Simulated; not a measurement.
# What the image correction does: P_Nb in NbPO₅

P on a Nb site (P_Nb) in NbPO₅ (P4/n), in a supercell of 56 atoms. The total energies were computed with PBEsol. The same total energies are turned into formation energies twice: with the image charges screened by the host's static dielectric constant, and with the electronic dielectric constant.

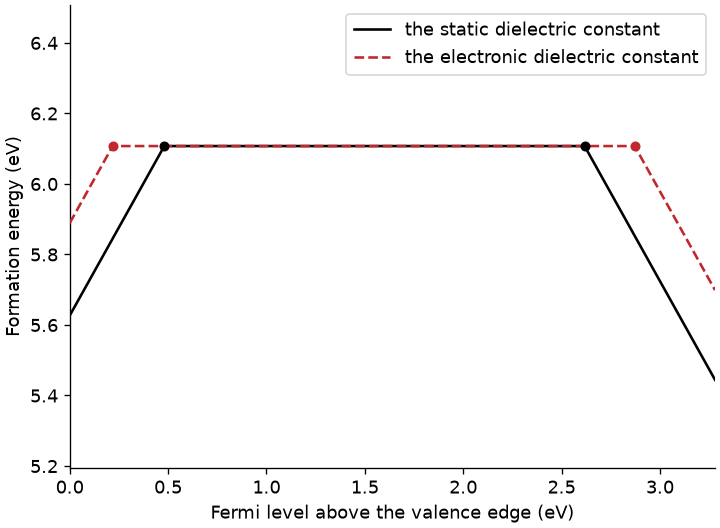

```
charge state  static dielectric constant (eV)  the electronic dielectric constant (eV)  difference (eV)
          +1                             5.63                                     5.89             0.26
           0                             6.11                                     6.11             0.00
          −1                             8.72                                     8.98             0.25
```

The ions were relaxed, so their share of the screening is missing; the state +1 shifts up by 0.26 eV, while the neutral one stays. ε(+1/0) moves from 0.48 to 0.22 eV above the valence edge. Energies are for the Fermi level at the valence edge, with pure elements as references.

Measured cost of this study's runs, whether or not they are used above, all on 4 threads of Arm Neoverse V2, shared host:

| run | level | formula | atoms | charge | k-mesh | cutoff | runs | wall time |
| --- | --- | --- | --- | --- | --- | --- | --- | --- |
| relaxation of atoms | PBEsol, spin-polarised | Nb7P9O40 | 56 | -1 | 1×1×1 | 420 eV | 1 | 2.1 min |
| relaxation of atoms | PBEsol | Nb7P9O40 | 56 | 0 | 1×1×1 | 420 eV | 1 | 78 s |
| relaxation of atoms | PBEsol, spin-polarised | Nb7P9O40 | 56 | +1 | 1×1×1 | 420 eV | 1 | 4.2 min |
| relaxation of atoms | PBEsol | NbPO5 | 28 | 0 | 1×1×2 | 420 eV | 1 | 6.7 s |
| SCF and bands | PBEsol | NbPO5 | 14 | 0 | 5×5×7 | 420 eV | 2 | 67 s each |
| SCF and fields at the nuclei, from a saved state | PBEsol, spin-polarised | Nb7P9O40 | 56 | -1 | 2×2×2 | 420 eV | 1 | 1.9 min |
| SCF, from a saved state | PBEsol | Nb7P9O40 | 56 | 0 | 2×2×2 | 420 eV | 3 | 41 to 46 s each |
| SCF and fields at the nuclei, from a saved state | PBEsol, spin-polarised | Nb7P9O40 | 56 | +1 | 2×2×2 | 420 eV | 1 | 85 s |
| SCF | PBEsol | NbPO5 | 28 | 0 | 2×2×4 | 420 eV | 1 | 9.2 s |
| place-levels (post-processing) | PBEsol | Nb7P9O40 | 56 | 0 | – | – | 1 | 0.28 s |
| place-levels (post-processing) (altered settings) | PBEsol | Nb7P9O40 | 56 | 0 | – | – | 1 | 0.27 s |

Each time is that of one step. Some steps read the files of earlier runs, which need not all be listed here.
